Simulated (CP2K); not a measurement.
# PBE/DZVP-MOLOPT-SR-GTH (core potential) run of CH4S (methanethiol)

What is the vertical ionisation energy of CH4S (methanethiol) at PBE/DZVP-MOLOPT-SR-GTH (core potential)? 

The calculation is run with CP2K 2026.2.

2 further runs of the same task are left out: 2 set aside as unsound or not needed.

**What was measured.**

NIST CCCBDB quotes, for the gas: vertical ionisation energy 9.44 eV; dipole moment 1.52 D.

The results are compared with them further down.

## Step 1: The system as given

The species is CH4S (6 atoms), meant as a singlet with charge 0. As SMILES, `CS`. The shape is that of a PBE0-D4/def2-TZVP optimisation.

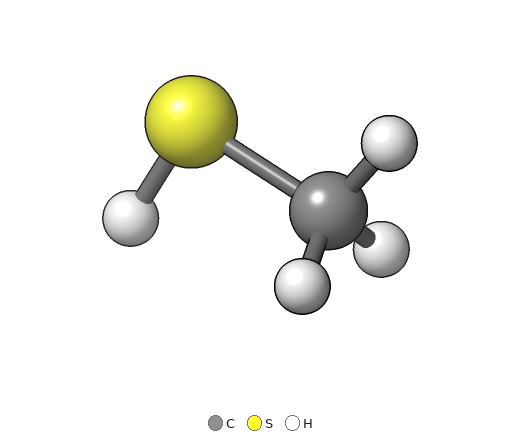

Viewed from a chosen angle; carbon grey, sulfur yellow, hydrogen white.

## Step 2: The energy at PBE/DZVP-MOLOPT-SR-GTH (core potential)

Input file molecule.xyz:

```xyz
6

C     -0.144730    -0.282510    -0.375110
S      0.565000     0.041950     1.253720
H     -1.183620     0.040360    -0.430010
H     -0.109440    -1.363350    -0.511920
H      0.439040     0.186520    -1.166170
H      0.433740     1.377050     1.229490
```

Input file run.inp:

```
&GLOBAL
 PROJECT_NAME run
 RUN_TYPE ENERGY
 PRINT_LEVEL MEDIUM
&END GLOBAL

&FORCE_EVAL
 METHOD Quickstep
 &DFT
  BASIS_SET_FILE_NAME BASIS_MOLOPT
  POTENTIAL_FILE_NAME GTH_POTENTIALS
  CHARGE 0
  MULTIPLICITY 1
  &QS
   METHOD GPW
   EPS_DEFAULT 1.0E-10
  &END QS
  &MGRID
   CUTOFF 400
   REL_CUTOFF 50
   NGRIDS 4
  &END MGRID
  &POISSON
   PERIODIC NONE
   POISSON_SOLVER MULTIPOLE
  &END POISSON
  &SCF
   SCF_GUESS ATOMIC
   EPS_SCF 1.0E-06
   MAX_SCF 30
   &OT ON
    MINIMIZER DIIS
    PRECONDITIONER FULL_SINGLE_INVERSE
   &END OT
   &OUTER_SCF
    EPS_SCF 1.0E-06
    MAX_SCF 5
   &END OUTER_SCF
  &END SCF
  &XC
   &XC_FUNCTIONAL PBE
   &END XC_FUNCTIONAL
  &END XC
  &PRINT
   &MOMENTS
    PERIODIC F
    REFERENCE COM
    MAX_MOMENT 1
   &END MOMENTS
   &MO_CUBES
    NLUMO 1
    NHOMO -1
    WRITE_CUBE F
   &END MO_CUBES
   &HIRSHFELD OFF
   &END HIRSHFELD
  &END PRINT
 &END DFT
 &SUBSYS
  &CELL
   ABC [angstrom] 8.7 9.7 9.4
   PERIODIC NONE
  &END CELL
  &TOPOLOGY
   COORD_FILE_NAME molecule.xyz
   COORD_FILE_FORMAT XYZ
   &CENTER_COORDINATES
   &END CENTER_COORDINATES
  &END TOPOLOGY
  &KIND C
   BASIS_SET DZVP-MOLOPT-SR-GTH-q4
   POTENTIAL GTH-PBE-q4
  &END KIND
  &KIND S
   BASIS_SET DZVP-MOLOPT-SR-GTH-q6
   POTENTIAL GTH-PBE-q6
  &END KIND
  &KIND H
   BASIS_SET DZVP-MOLOPT-SR-GTH-q1
   POTENTIAL GTH-PBE-q1
  &END KIND
 &END SUBSYS
&END FORCE_EVAL
```

Launch:

```console
$ OMP_NUM_THREADS=1 cp2k.psmp -i run.inp -o run.out
```

Log:

```text
CP2K| version string:                                       CP2K version 2026.2
[...]
 GLOBAL| Method name                                                        CP2K
[...]
 GLOBAL| Run type                                                         ENERGY
[...]
 DFT| Spin restricted Kohn-Sham (RKS) calculation                            RKS
 DFT| Multiplicity                                                             1
[...]
 DFT| Charge                                                                   0
[...]
 FUNCTIONAL| PBE:
 QS| Method:                                                                 GPW
[...]
 QS| Density cutoff [a.u.]:                                                200.0
[...]
 QS| Relative density cutoff [a.u.]:                                        25.0
[...]
                             - Atoms:                                          6
[...]
                             - Spherical basis functions:                     46
[...]
 Number of electrons:                                                         14
[...]
     1 OT DIIS     0.80E-01    1.0     0.18603390       -16.5366031814 -1.65E+01
[...]
     4 OT DIIS     0.80E-01    1.0     0.00000088       -18.2611768204 -2.09E-10
  *** SCF run converged in     4 steps ***
[...]
  Overlap energy of the core charge distribution:               0.00000107141636
  Self energy of the core charge distribution:                -43.15645734286090
  Core Hamiltonian energy:                                     11.65602714144328
  Hartree energy:                                              18.66856867792898
  Exchange-correlation energy:                                 -5.42931636831284
  Total energy:                                               -18.26117682038513
[...]
                     Mulliken Population Analysis
 #  Atom  Element  Kind  Atomic population                           Net charge
       1     C        1          4.339002                             -0.339002
       2     S        2          5.969832                              0.030168
       3     H        3          0.912529                              0.087471
       4     H        3          0.908842                              0.091158
       5     H        3          0.912952                              0.087048
       6     H        3          0.956843                              0.043157
 # Total charge                             14.000000                 -0.000000
[...]
  Dipole moment [Debye]
    X= -0.5366868E+00 Y=  0.4616355E+00 Z= -0.1073888E+01  Total=      1.2862250
[...]
 HOMO - LUMO gap [eV] :    5.751122
 ENERGY| Total FORCE_EVAL ( QS ) energy [hartree]            -18.261176820385128
[...]
```

It took 36 s on 1 thread of Arm Neoverse V1, shared host; peak memory 0.67 GiB.

## Step 3: The doublet cation

Input file molecule.inp:

```
&GLOBAL
  PROJECT_NAME molecule
  RUN_TYPE ENERGY
  PRINT_LEVEL MEDIUM
&END GLOBAL

&FORCE_EVAL
  METHOD QUICKSTEP
  &DFT
    BASIS_SET_FILE_NAME BASIS_MOLOPT
    POTENTIAL_FILE_NAME GTH_POTENTIALS
    CHARGE 1
    MULTIPLICITY 2
    UKS T
    &QS
      METHOD GPW
      EPS_DEFAULT 1.0E-10
    &END QS
    &MGRID
      CUTOFF 400
      REL_CUTOFF 50
      NGRIDS 4
    &END MGRID
    &POISSON
      PERIODIC NONE
      POISSON_SOLVER MULTIPOLE
    &END POISSON
    &SCF
      SCF_GUESS ATOMIC
      EPS_SCF 1.0E-06
      MAX_SCF 80
      ADDED_MOS 3
      &DIAGONALIZATION
        ALGORITHM STANDARD
      &END DIAGONALIZATION
      &MIXING
        METHOD DIRECT_P_MIXING
        ALPHA 0.4
      &END MIXING
    &END SCF
    &XC
      &XC_FUNCTIONAL PBE
      &END XC_FUNCTIONAL
    &END XC
    &PRINT
      &MOMENTS
        PERIODIC F
        REFERENCE COM
        MAX_MOMENT 1
      &END MOMENTS
      &MO ON
        ENERGIES T
        OCCUPATION_NUMBERS T
        NDIGITS 6
        &EACH
          QS_SCF 0
        &END EACH
        ADD_LAST NUMERIC
      &END MO
      &HIRSHFELD OFF
      &END HIRSHFELD
    &END PRINT
  &END DFT
  &SUBSYS
    &CELL
      ABC [angstrom] 8.7 9.7 9.4
      PERIODIC NONE
    &END CELL
    &COORD
      C     -0.144730    -0.282510    -0.375110
      S      0.565000     0.041950     1.253720
      H     -1.183620     0.040360    -0.430010
      H     -0.109440    -1.363350    -0.511920
      H      0.439040     0.186520    -1.166170
      H      0.433740     1.377050     1.229490
    &END COORD
    &TOPOLOGY
      &CENTER_COORDINATES
      &END CENTER_COORDINATES
    &END TOPOLOGY
    &KIND C
      BASIS_SET DZVP-MOLOPT-SR-GTH-q4
      POTENTIAL GTH-PBE-q4
    &END KIND
    &KIND S
      BASIS_SET DZVP-MOLOPT-SR-GTH-q6
      POTENTIAL GTH-PBE-q6
    &END KIND
    &KIND H
      BASIS_SET DZVP-MOLOPT-SR-GTH-q1
      POTENTIAL GTH-PBE-q1
    &END KIND
  &END SUBSYS
&END FORCE_EVAL
```

Launch:

```console
$ OMP_NUM_THREADS=1 cp2k.psmp -i molecule.inp > molecule.out 2>&1
```

Log:

```text
CP2K| version string:                                       CP2K version 2026.2
[...]
 GLOBAL| Method name                                                        CP2K
[...]
 GLOBAL| Run type                                                         ENERGY
[...]
 DFT| Spin unrestricted (spin-polarized) Kohn-Sham calculation               UKS
 DFT| Multiplicity                                                             2
[...]
 DFT| Charge                                                                   1
[...]
 FUNCTIONAL| PBE:
 QS| Method:                                                                 GPW
[...]
 QS| Density cutoff [a.u.]:                                                200.0
[...]
 QS| Relative density cutoff [a.u.]:                                        25.0
[...]
                             - Atoms:                                          6
[...]
                             - Spherical basis functions:                     46
[...]
 Number of electrons:                                                          7
[...]
     1 P_Mix/Diag. 0.40E+00    1.6     0.38846907       -17.1173376436 -1.71E+01
[...]
    14 DIIS/Diag.  0.86E-06    1.8     0.00000089       -17.9264668732 -1.23E-11
  *** SCF run converged in    14 steps ***
[...]
  Overlap energy of the core charge distribution:               0.00000107141636
  Self energy of the core charge distribution:                -43.15645734286090
  Core Hamiltonian energy:                                     11.28912632874972
  Hartree energy:                                              19.05336697522183
  Exchange-correlation energy:                                 -5.11250390571837
  Total energy:                                               -17.92646687319137
[...]
  Ideal and single determinant S**2 :                    0.750000       0.754316
[...]
                     Mulliken Population Analysis
 #  Atom  Element  Kind  Atomic population (alpha,beta) Net charge  Spin moment
       1     C        1         2.113779     2.103353    -0.217132     0.010426
       2     S        2         3.115946     2.192924     0.691130     0.923022
       3     H        3         0.451901     0.412312     0.135787     0.039589
       4     H        3         0.433166     0.435138     0.131697    -0.001972
       5     H        3         0.451922     0.412303     0.135775     0.039619
       6     H        3         0.433286     0.443970     0.122744    -0.010684
 # Total charge and spin        7.000000     6.000000     1.000000     1.000000
[...]
  Dipole moment [Debye]
    X= -0.4806858E+00 Y=  0.9603447E+00 Z= -0.8590939E+00  Total=      1.3752684
 ENERGY| Total FORCE_EVAL ( QS ) energy [hartree]            -17.926466873191366
[...]
```

It took 26 s on 1 thread of Arm Neoverse V1, shared host; peak memory 0.84 GiB.

## Step 4: Outcome

At PBE/DZVP-MOLOPT-SR-GTH (core potential):

```
                                          quantity         value
                        singlet CH4S: total energy  -18.26118 Eh
                       singlet CH4S: dipole moment        1.29 D
                         singlet CH4S: HOMO energy      -5.22 eV
                         singlet CH4S: LUMO energy       0.53 eV
                       singlet CH4S: HOMO–LUMO gap       5.75 eV
                      doublet cation: total energy  -17.92647 Eh
doublet cation: HOMO energy (highest over α and β)     -14.71 eV
 doublet cation: LUMO energy (lowest over α and β)     -12.85 eV
                              doublet cation: ⟨S²⟩         0.754
vertical ionisation energy (to the doublet cation)      9.108 eV
```

What this shows: The vertical ionisation energy comes to 9.11 eV (210 kcal/mol). −ε(HOMO) before ionisation, 5.22 eV, is 3.89 eV below this ionisation energy. The measured vertical value is 9.44 eV (NIST CCCBDB): this level is 0.33 eV (4 %) too low. At PBE/DZVP-MOLOPT-SR-GTH: The measured dipole moment is 1.52 D (NIST CCCBDB); the computed value is 0.23 D (15 %) too low.
